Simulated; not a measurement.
# C3H8SSi: one molecule under many settings

How do the results and run time of C3H8SSi respond when the settings are drawn wide?

Computed with an electronic-structure code, Gaussian basis. Level: the settings change from run to run.

## 1. The relaxed structure

An earlier PBE0-D4 in a triple-zeta def2 set relaxation fixed the geometry.

SMILES `C[SiH2]C(C)=S`, 13 atoms, charge 0, spin multiplicity 1.

Atoms are counted from 1 here; the program's logs count them from 0.

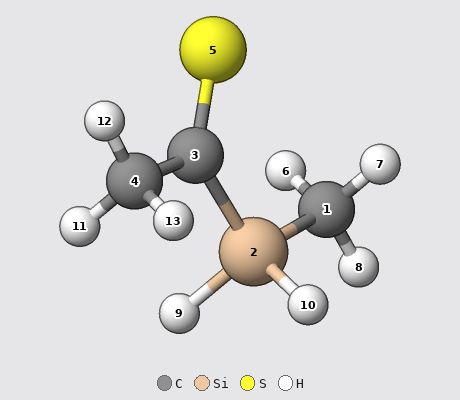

The structure; carbon grey, silicon light orange, sulfur yellow, hydrogen white; atoms are numbered from 1 in the order of the file.

## 2. B97M-V/aug-cc-pVTZ

File in.yaml:

```yaml
crystal:
  periodic: [false, false, false]
  atoms:
    - {symbol: C, position_ang: [-0.922515, 1.418953, 1.484279]}
    - {symbol: Si, position_ang: [-0.626313, 0.582790, -0.147624]}
    - {symbol: C, position_ang: [0.724049, -0.745823, -0.055517]}
    - {symbol: C, position_ang: [1.044800, -1.491027, -1.306902]}
    - {symbol: S, position_ang: [1.479059, -1.029533, 1.349925]}
    - {symbol: H, position_ang: [-1.231186, 0.692575, 2.238136]}
    - {symbol: H, position_ang: [-0.010953, 1.902648, 1.839595]}
    - {symbol: H, position_ang: [-1.705090, 2.175227, 1.384932]}
    - {symbol: H, position_ang: [-1.858619, -0.090035, -0.651746]}
    - {symbol: H, position_ang: [-0.200613, 1.556426, -1.194631]}
    - {symbol: H, position_ang: [0.144441, -1.988940, -1.685088]}
    - {symbol: H, position_ang: [1.831650, -2.229413, -1.150086]}
    - {symbol: H, position_ang: [1.351889, -0.788551, -2.090372]}
basis:
  gaussian: {orbitals: aug-cc-pVTZ}
hamiltonian: {xc: {name: B97M-V}}
output: {forces: true}
```

Started as:

```
$ dft run in.yaml --threads 4 --pin off --events-out ev --progress --plain --max-ram 10444MiB
```

Log:

```text
Functional definition: B97M-V
  name "B97M-V"
  cite "Mardirossian & Head-Gordon, J. Chem. Phys. 142, 074111 (2015) doi:10.1063/1.4907719"
  cite "Becke, J. Chem. Phys. 107, 8554 (1997) doi:10.1063/1.475007"
  cite "Vydrov & Van Voorhis, J. Chem. Phys. 133, 244103 (2010) doi:10.1063/1.3521275"
  # Of w^i u^j: cxij and so on, Table III.
  parameter cx00 = 1.000
  parameter cx01 = 1.308
  parameter cx02 = 1.901
  parameter cx10 = 0.416
  parameter cx11 = 3.070
  parameter css00 = 1.000
  parameter css02 = -1.855
  parameter css10 = -5.668
  parameter css32 = -20.497
  parameter css42 = -20.364
  parameter cos00 = 1.000
  parameter cos01 = 1.573
  parameter cos03 = -6.298
  parameter cos10 = 2.535
  parameter cos32 = -6.427
  parameter b = 6.0
  parameter c = 0.01
  gx(w, u) = cx00 + cx01*u + cx02*u^2 + (cx10 + cx11*u)*w
  gss(w, u) = css00 + css02*u^2 + css10*w + (css32*w^3 + css42*w^4)*u^2
  gos(w, u) = cos00 + cos01*u + cos03*u^3 + cos10*w + cos32*w^3*u^2
  exchange = spin_sum(e_x_unif_s*gx(b97_w, b97_u_x))
  correlation = spin_sum(e_c_pw_mod_same_spin*gss(b97_w, b97_u_same))
      + integral(e_c_pw_mod_opposite_spin*gos(b97_w_opposite, b97_u_opposite)) + vv10(b, c)
1774 factors; their error is unknown
mean field evaluation 1: about -21933.0010 eV, gradient 8.7e1 eV
mean field evaluation 2: about -21890.6300 eV, gradient 1.4e2 eV
mean field evaluation 4: about -21950.4012 eV, gradient 2.2e1 eV
mean field evaluation 8: about -21951.7336 eV, gradient 4.1e-1 eV
mean field evaluation 16: about -21951.6841 eV, gradient 5.7e-4 eV
mean field -21951.68408608 eV, -806.7095107777 hartree, gradient 5.4e-5 eV, S^2 0.000000; 0 other end points of the search recorded, 0 dependent functions left out
the calculation of the forces begins
reference -21951.68420000 eV, -806.7095149642 hartree; 28, 28 occupied and 394, 394 virtual orbitals, 1774 factors
Total energy: -21951.68420000 eV, -806.7095149642 hartree
Atom 0 at    -0.922515     1.418953     1.484279 Å, force    -0.040724     0.076738     0.107072 eV/Å
Atom 1 at    -0.626313     0.582790    -0.147624 Å, force     0.002292     0.027393     0.095199 eV/Å
Atom 2 at     0.724049    -0.745823    -0.055517 Å, force    -0.100200     0.002928    -0.299580 eV/Å
Atom 3 at     1.044800    -1.491027    -1.306902 Å, force     0.040751    -0.060866    -0.054780 eV/Å
Atom 4 at     1.479059    -1.029533     1.349925 Å, force     0.138267    -0.061143     0.234334 eV/Å
Atom 5 at    -1.231186     0.692575     2.238136 Å, force     0.062591     0.155248    -0.141779 eV/Å
Atom 6 at    -0.010953     1.902648     1.839595 Å, force    -0.189125    -0.093975    -0.059759 eV/Å
Atom 7 at    -1.705090     2.175227     1.384932 Å, force     0.163163    -0.150259     0.043386 eV/Å
Atom 8 at    -1.858619    -0.090035    -0.651746 Å, force    -0.013105    -0.004058    -0.024258 eV/Å
Atom 9 at    -0.200613     1.556426    -1.194631 Å, force    -0.003982     0.004359    -0.026959 eV/Å
Atom 10 at     0.144441    -1.988940    -1.685088 Å, force     0.171174     0.101458     0.048148 eV/Å
Atom 11 at     1.831650    -2.229413    -1.150086 Å, force    -0.158538     0.142338    -0.050680 eV/Å
Atom 12 at     1.351889    -0.788551    -2.090372 Å, force    -0.072562    -0.140163     0.129656 eV/Å
Dipole moment:    -0.182075     0.094372    -0.258422 e Å
```

Run time: 17 s. Hardware: 4 threads, shared host; peak memory 1.1 GiB.

Largest force 0.316 eV/Å, dipole 1.58 D.

## 3. PBE/cc-pVDZ

This run has atoms shaken by 0.03 Å, D3(BJ) dispersion.

File in.yaml:

```yaml
crystal:
  periodic: [false, false, false]
  atoms:
    - {symbol: C, position_ang: [-0.947518, 1.428272, 1.511228]}
    - {symbol: Si, position_ang: [-0.601103, 0.572490, -0.161395]}
    - {symbol: C, position_ang: [0.747240, -0.705560, -0.072590]}
    - {symbol: C, position_ang: [1.086255, -1.515572, -1.303591]}
    - {symbol: S, position_ang: [1.469713, -0.990957, 1.373311]}
    - {symbol: H, position_ang: [-1.214651, 0.714464, 2.212505]}
    - {symbol: H, position_ang: [-0.031363, 1.898148, 1.855613]}
    - {symbol: H, position_ang: [-1.708419, 2.179154, 1.328074]}
    - {symbol: H, position_ang: [-1.857573, -0.099966, -0.619227]}
    - {symbol: H, position_ang: [-0.180134, 1.552628, -1.214036]}
    - {symbol: H, position_ang: [0.128972, -1.962672, -1.717656]}
    - {symbol: H, position_ang: [1.761366, -2.212986, -1.195026]}
    - {symbol: H, position_ang: [1.328409, -0.777418, -2.080628]}
basis:
  gaussian: {orbitals: cc-pVDZ}
hamiltonian: {xc: {name: PBE}, dispersion: d3bj}
```

The command is unchanged.

Log:

```text
Functional definition: PBE
  name "PBE"
  cite "Perdew, Burke & Ernzerhof, Phys. Rev. Lett. 77, 3865 (1996) doi:10.1103/PhysRevLett.77.3865"
  parent pbe
  parameter kappa = 0.804
  parameter beta = 0.06672455060314922
  exchange = pbe_x(kappa = kappa, mu = beta*pi^2/3)
  correlation = pbe_c(beta = beta)
1493 factors; their error is unknown
mean field evaluation 1: about -21924.8621 eV, gradient 7.8e1 eV
mean field evaluation 2: about -21892.0810 eV, gradient 1.3e2 eV
mean field evaluation 4: about -21939.4325 eV, gradient 1.7e1 eV
mean field evaluation 8: about -21940.3050 eV, gradient 2.1e-1 eV
mean field evaluation 16: about -21940.2612 eV, gradient 2.1e-4 eV
mean field -21940.26115407 eV, -806.2897257688 hartree, gradient 3.1e-5 eV, S^2 0.000000; 0 other end points of the search recorded, 0 dependent functions left out
reference -21940.26119341 eV, -806.2897272145 hartree; 28, 28 occupied and 90, 90 virtual orbitals, 1493 factors
Total energy: -21940.59238610 eV, -806.3018983216 hartree
```

Run time: 0.9 s. Hardware: 4 threads, shared host; peak memory 0.58 GiB.

## 4. r2SCAN0/aug-cc-pVDZ

Options: finite nuclei, D3(BJ) with three-body dispersion.

File in.yaml:

```yaml
crystal:
  periodic: [false, false, false]
  atoms:
    - {symbol: C, position_ang: [-0.922515, 1.418953, 1.484279]}
    - {symbol: Si, position_ang: [-0.626313, 0.582790, -0.147624]}
    - {symbol: C, position_ang: [0.724049, -0.745823, -0.055517]}
    - {symbol: C, position_ang: [1.044800, -1.491027, -1.306902]}
    - {symbol: S, position_ang: [1.479059, -1.029533, 1.349925]}
    - {symbol: H, position_ang: [-1.231186, 0.692575, 2.238136]}
    - {symbol: H, position_ang: [-0.010953, 1.902648, 1.839595]}
    - {symbol: H, position_ang: [-1.705090, 2.175227, 1.384932]}
    - {symbol: H, position_ang: [-1.858619, -0.090035, -0.651746]}
    - {symbol: H, position_ang: [-0.200613, 1.556426, -1.194631]}
    - {symbol: H, position_ang: [0.144441, -1.988940, -1.685088]}
    - {symbol: H, position_ang: [1.831650, -2.229413, -1.150086]}
    - {symbol: H, position_ang: [1.351889, -0.788551, -2.090372]}
basis:
  gaussian: {orbitals: aug-cc-pVDZ, nuclear_model: gaussian}
hamiltonian: {xc: {name: r2SCAN0}, dispersion: d3bjatm}
output: {forces: true}
```

Launched as before.

Log:

```text
Functional definition: r2SCAN0
  name "r2SCAN0"
  cite "Bursch, Neugebauer, Ehlert & Grimme, J. Chem. Phys. 156, 134105 (2022) doi:10.1063/5.0086040"
  cite "Furness, Kaplan, Ning, Perdew & Sun, J. Phys. Chem. Lett. 11, 8208 (2020) doi:10.1021/acs.jpclett.0c02405"
  cite "Furness, Kaplan, Ning, Perdew & Sun, J. Phys. Chem. Lett. 11, 9248 (2020) doi:10.1021/acs.jpclett.0c03077"
  parent r2scan
  parameter a = 0.25
  parameter k0 = 0.174
  parameter k1 = 0.065
  parameter a1 = 4.9479
  exchange = (1 - a)*r2scan_x(k0 = k0, k1 = k1, a1 = a1) + a*exact_x
  correlation = r2scan_c
1944 factors; integrals over basis functions are off by at most 7.6e-4 eV
mean field evaluation 1: about -21938.3394 eV, gradient 7.0e1 eV
mean field evaluation 2: about -21927.9521 eV, gradient 8.9e1 eV
mean field evaluation 4: about -21950.4345 eV, gradient 6.8e0 eV
mean field evaluation 8: about -21950.5603 eV, gradient 2.7e-1 eV
mean field evaluation 16: about -21950.5605 eV, gradient 4.3e-5 eV
mean field -21950.56046921 eV, -806.6682186191 hartree, gradient 4.3e-5 eV, S^2 0.000000; 0 other end points of the search recorded, 0 dependent functions left out
the calculation of the forces begins
reference -21950.56049816 eV, -806.6682196832 hartree; 28, 28 occupied and 167, 167 virtual orbitals, 1944 factors
Total energy: -21950.67202991 eV, -806.6723183991 hartree
Atom 0 at    -0.922515     1.418953     1.484279 Å, force    -0.021663     0.035317     0.039975 eV/Å
Atom 1 at    -0.626313     0.582790    -0.147624 Å, force    -0.095500     0.080357    -0.043664 eV/Å
Atom 2 at     0.724049    -0.745823    -0.055517 Å, force    -0.138925     0.005168    -0.406378 eV/Å
Atom 3 at     1.044800    -1.491027    -1.306902 Å, force     0.034836    -0.043664    -0.021684 eV/Å
Atom 4 at     1.479059    -1.029533     1.349925 Å, force     0.271049    -0.110337     0.483515 eV/Å
Atom 5 at    -1.231186     0.692575     2.238136 Å, force    -0.018185    -0.044267     0.056043 eV/Å
Atom 6 at    -0.010953     1.902648     1.839595 Å, force     0.058592     0.032346     0.030860 eV/Å
Atom 7 at    -1.705090     2.175227     1.384932 Å, force    -0.042911     0.044162     0.002850 eV/Å
Atom 8 at    -1.858619    -0.090035    -0.651746 Å, force    -0.068110    -0.052689    -0.034454 eV/Å
Atom 9 at    -0.200613     1.556426    -1.194631 Å, force     0.036424     0.050592    -0.068375 eV/Å
Atom 10 at     0.144441    -1.988940    -1.685088 Å, force    -0.064253    -0.015691    -0.014473 eV/Å
Atom 11 at     1.831650    -2.229413    -1.150086 Å, force     0.041756    -0.037112     0.014483 eV/Å
Atom 12 at     1.351889    -0.788551    -2.090372 Å, force     0.006890     0.055817    -0.038698 eV/Å
Dipole moment:    -0.207331     0.103872    -0.306146 e Å
```

Wall time 6.5 s (4 threads, shared host); peak memory 0.71 GiB.

Largest force 0.565 eV/Å, dipole 1.84 D.

## 5. r2SCAN/def2-TZVPD

Set apart from the defaults: D4 dispersion.

in.yaml, as its differences from that of step 4:

```diff
@@ -17,4 +17,4 @@
 basis:
-  gaussian: {orbitals: aug-cc-pVDZ, nuclear_model: gaussian}
-hamiltonian: {xc: {name: r2SCAN0}, dispersion: d3bjatm}
+  gaussian: {orbitals: def2-TZVPD}
+hamiltonian: {xc: {name: r2SCAN}, dispersion: d4}
 output: {forces: true}
```

Launched as before.

Log:

```text
Functional definition: r2SCAN
  name "r2SCAN"
  cite "Furness, Kaplan, Ning, Perdew & Sun, J. Phys. Chem. Lett. 11, 8208 (2020) doi:10.1021/acs.jpclett.0c02405"
  cite "Furness, Kaplan, Ning, Perdew & Sun, J. Phys. Chem. Lett. 11, 9248 (2020) doi:10.1021/acs.jpclett.0c03077"
  parent r2scan
  parameter k0 = 0.174
  parameter k1 = 0.065
  parameter a1 = 4.9479
  exchange = r2scan_x(k0 = k0, k1 = k1, a1 = a1)
  correlation = r2scan_c
1498 factors; their error is unknown
mean field evaluation 1: about -21935.6187 eV, gradient 8.5e1 eV
mean field evaluation 2: about -21901.4126 eV, gradient 1.3e2 eV
mean field evaluation 4: about -21951.7229 eV, gradient 1.8e1 eV
mean field evaluation 8: about -21952.6097 eV, gradient 2.8e-1 eV
mean field evaluation 16: about -21952.5692 eV, gradient 6.7e-4 eV
mean field -21952.56915270 eV, -806.7420363759 hartree, gradient 5.6e-5 eV, S^2 0.000000; 0 other end points of the search recorded, 0 dependent functions left out
the calculation of the forces begins
reference -21952.56917630 eV, -806.7420372433 hartree; 28, 28 occupied and 244, 244 virtual orbitals, 1498 factors
Total energy: -21952.64869063 eV, -806.7449593408 hartree
Atom 0 at    -0.922515     1.418953     1.484279 Å, force    -0.007106    -0.003855    -0.034468 eV/Å
Atom 1 at    -0.626313     0.582790    -0.147624 Å, force    -0.023079     0.019401    -0.006383 eV/Å
Atom 2 at     0.724049    -0.745823    -0.055517 Å, force    -0.146550     0.085909    -0.191172 eV/Å
Atom 3 at     1.044800    -1.491027    -1.306902 Å, force     0.035898    -0.052691    -0.044955 eV/Å
Atom 4 at     1.479059    -1.029533     1.349925 Å, force     0.169066    -0.067756     0.306064 eV/Å
Atom 5 at    -1.231186     0.692575     2.238136 Å, force    -0.002013     0.004344     0.010315 eV/Å
Atom 6 at    -0.010953     1.902648     1.839595 Å, force    -0.001175     0.005678     0.009907 eV/Å
Atom 7 at    -1.705090     2.175227     1.384932 Å, force    -0.002880     0.007308     0.013543 eV/Å
Atom 8 at    -1.858619    -0.090035    -0.651746 Å, force     0.003008     0.003651    -0.003391 eV/Å
Atom 9 at    -0.200613     1.556426    -1.194631 Å, force    -0.003926    -0.004029    -0.000808 eV/Å
Atom 10 at     0.144441    -1.988940    -1.685088 Å, force    -0.018149     0.003010    -0.023975 eV/Å
Atom 11 at     1.831650    -2.229413    -1.150086 Å, force     0.008485    -0.011249    -0.008143 eV/Å
Atom 12 at     1.351889    -0.788551    -2.090372 Å, force    -0.011579     0.010280    -0.026535 eV/Å
Dipole moment:    -0.194554     0.097427    -0.287167 e Å
```

Wall time 4.1 s (4 threads, shared host); peak memory 0.58 GiB.

Largest force 0.356 eV/Å, dipole 1.73 D.

## 6. rPW86-PBE/6-31G*

Set apart from the defaults: charge -1, multiplicity 2, the search for lower states set to full.

in.yaml, as its differences from that of step 5:

```diff
@@ -17,4 +17,7 @@
 basis:
-  gaussian: {orbitals: def2-TZVPD}
-hamiltonian: {xc: {name: r2SCAN}, dispersion: d4}
+  gaussian: {orbitals: "6-31G*"}
+total_charge: -1
+magnetization: {spin_polarized: true, initial_magnetization: 1}
+hamiltonian: {xc: {name: rPW86-PBE}}
+scf: {lower_state_search: full}
 output: {forces: true}
```

Same command.

Log:

```text
Functional definition: rPW86-PBE
  name "rPW86-PBE"
  cite "Murray, Lee & Langreth, J. Chem. Theory Comput. 5, 2754 (2009) doi:10.1021/ct900365q"
  cite "Perdew, Burke & Ernzerhof, Phys. Rev. Lett. 77, 3865 (1996) doi:10.1103/PhysRevLett.77.3865"
  parent pbe
  exchange = rpw86_x
  correlation = pbe_c
1269 factors; their error is unknown
mean field evaluation 1: about -21971.3832 eV, gradient 3.8e1 eV
mean field evaluation 2: about -21957.1623 eV, gradient 6.2e1 eV
mean field evaluation 4: about -21978.6213 eV, gradient 4.3e0 eV
mean field evaluation 8: about -21978.6268 eV, gradient 2.1e-1 eV
mean field evaluation 16: about -21978.6270 eV, gradient 7.7e-5 eV
mean field evaluation 32: about -21974.0407 eV, gradient 2.7e1 eV
mean field evaluation 64: about -21978.6270 eV, gradient 2.8e-2 eV
mean field evaluation 96: about -21943.3206 eV, gradient 6.1e1 eV
mean field evaluation 128: about -21978.6270 eV, gradient 3.5e-2 eV
mean field -21978.62697419 eV, -807.6996436529 hartree, gradient 2.2e-5 eV, S^2 0.752436; 6 other end points of the search recorded, 0 dependent functions left out
the calculation of the forces begins
reference -21978.62707967 eV, -807.6996475294 hartree; 29, 28 occupied and 70, 71 virtual orbitals, 1269 factors
Total energy: -21978.62707967 eV, -807.6996475294 hartree
Atom 0 at    -0.922515     1.418953     1.484279 Å, force    -0.333644     0.409042     0.218398 eV/Å
Atom 1 at    -0.626313     0.582790    -0.147624 Å, force     1.774813    -1.885934    -0.298108 eV/Å
Atom 2 at     0.724049    -0.745823    -0.055517 Å, force    -2.312143     1.543888    -2.286861 eV/Å
Atom 3 at     1.044800    -1.491027    -1.306902 Å, force    -0.361748     0.340521    -0.069556 eV/Å
Atom 4 at     1.479059    -1.029533     1.349925 Å, force     2.066551    -0.803049     3.763678 eV/Å
Atom 5 at    -1.231186     0.692575     2.238136 Å, force    -0.002347    -0.224726     0.177799 eV/Å
Atom 6 at    -0.010953     1.902648     1.839595 Å, force     0.269385     0.043580     0.088991 eV/Å
Atom 7 at    -1.705090     2.175227     1.384932 Å, force    -0.299906     0.332097     0.091012 eV/Å
Atom 8 at    -1.858619    -0.090035    -0.651746 Å, force    -0.789597     0.218906    -0.251770 eV/Å
Atom 9 at    -0.200613     1.556426    -1.194631 Å, force    -0.323522     0.686737    -0.403736 eV/Å
Atom 10 at     0.144441    -1.988940    -1.685088 Å, force    -0.293530    -0.470613    -0.426012 eV/Å
Atom 11 at     1.831650    -2.229413    -1.150086 Å, force     0.309600    -0.304745     0.020415 eV/Å
Atom 12 at     1.351889    -0.788551    -2.090372 Å, force     0.296086     0.114295    -0.624247 eV/Å
Dipole moment:    -0.551575     0.455415    -0.285974 e Å
```

Run time: 12 s. Hardware: 4 threads, shared host; peak memory 0.58 GiB.

Largest force 4.368 eV/Å, ⟨S²⟩ 0.752.

## 7. SPW92/aug-pcseg-2

Options: the search for lower states set to light.

in.yaml, as its differences from that of step 6:

```diff
@@ -17,7 +17,5 @@
 basis:
-  gaussian: {orbitals: "6-31G*"}
-total_charge: -1
-magnetization: {spin_polarized: true, initial_magnetization: 1}
-hamiltonian: {xc: {name: rPW86-PBE}}
-scf: {lower_state_search: full}
+  gaussian: {orbitals: aug-pcseg-2}
+hamiltonian: {xc: {name: SPW92}}
+scf: {lower_state_search: light}
 output: {forces: true}
```

Same command.

Log:

```text
Functional definition: SPW92
  name "SPW92"
  cite "Dirac, Proc. Camb. Phil. Soc. 26, 376 (1930) doi:10.1017/S0305004100016108"
  cite "Slater, Phys. Rev. 81, 385 (1951) doi:10.1103/PhysRev.81.385"
  cite "Perdew & Wang, Phys. Rev. B 45, 13244 (1992) doi:10.1103/PhysRevB.45.13244"
  exchange = slater_x
  correlation = pw_c
1760 factors; their error is unknown
mean field evaluation 1: about -21828.8849 eV, gradient 1.1e2 eV
mean field evaluation 2: about -21689.0029 eV, gradient 2.1e2 eV
mean field evaluation 4: about -21853.5388 eV, gradient 3.6e1 eV
mean field evaluation 8: about -21856.8921 eV, gradient 2.3e-1 eV
mean field evaluation 16: about -21856.8358 eV, gradient 7.1e-4 eV
mean field -21856.83582408 eV, -803.2239014394 hartree, gradient 5.2e-5 eV, S^2 0.000000; 0 other end points of the search recorded, 0 dependent functions left out
the calculation of the forces begins
reference -21856.83590381 eV, -803.2239043697 hartree; 28, 28 occupied and 394, 394 virtual orbitals, 1760 factors
Total energy: -21856.83590381 eV, -803.2239043697 hartree
Atom 0 at    -0.922515     1.418953     1.484279 Å, force     0.071213    -0.216096    -0.438007 eV/Å
Atom 1 at    -0.626313     0.582790    -0.147624 Å, force     0.205286    -0.087203     0.368228 eV/Å
Atom 2 at     0.724049    -0.745823    -0.055517 Å, force    -0.092906    -0.040348    -0.406459 eV/Å
Atom 3 at     1.044800    -1.491027    -1.306902 Å, force    -0.162016     0.358868     0.584163 eV/Å
Atom 4 at     1.479059    -1.029533     1.349925 Å, force     0.024680     0.014123     0.119199 eV/Å
Atom 5 at    -1.231186     0.692575     2.238136 Å, force    -0.067577    -0.216514     0.196568 eV/Å
Atom 6 at    -0.010953     1.902648     1.839595 Å, force     0.264494     0.112479     0.088372 eV/Å
Atom 7 at    -1.705090     2.175227     1.384932 Å, force    -0.201337     0.191316    -0.035699 eV/Å
Atom 8 at    -1.858619    -0.090035    -0.651746 Å, force    -0.131044    -0.077422    -0.068759 eV/Å
Atom 9 at    -0.200613     1.556426    -1.194631 Å, force     0.046463     0.098195    -0.126551 eV/Å
Atom 10 at     0.144441    -1.988940    -1.685088 Å, force    -0.257779    -0.116631    -0.126291 eV/Å
Atom 11 at     1.831650    -2.229413    -1.150086 Å, force     0.242980    -0.218080     0.077615 eV/Å
Atom 12 at     1.351889    -0.788551    -2.090372 Å, force     0.057543     0.197314    -0.232379 eV/Å
Dipole moment:    -0.183649     0.090604    -0.275096 e Å
```

Wall time 4.5 s (4 threads, shared host); peak memory 0.88 GiB.

Largest force 0.704 eV/Å, dipole 1.65 D.

(Part 1 of 2 ends here.)
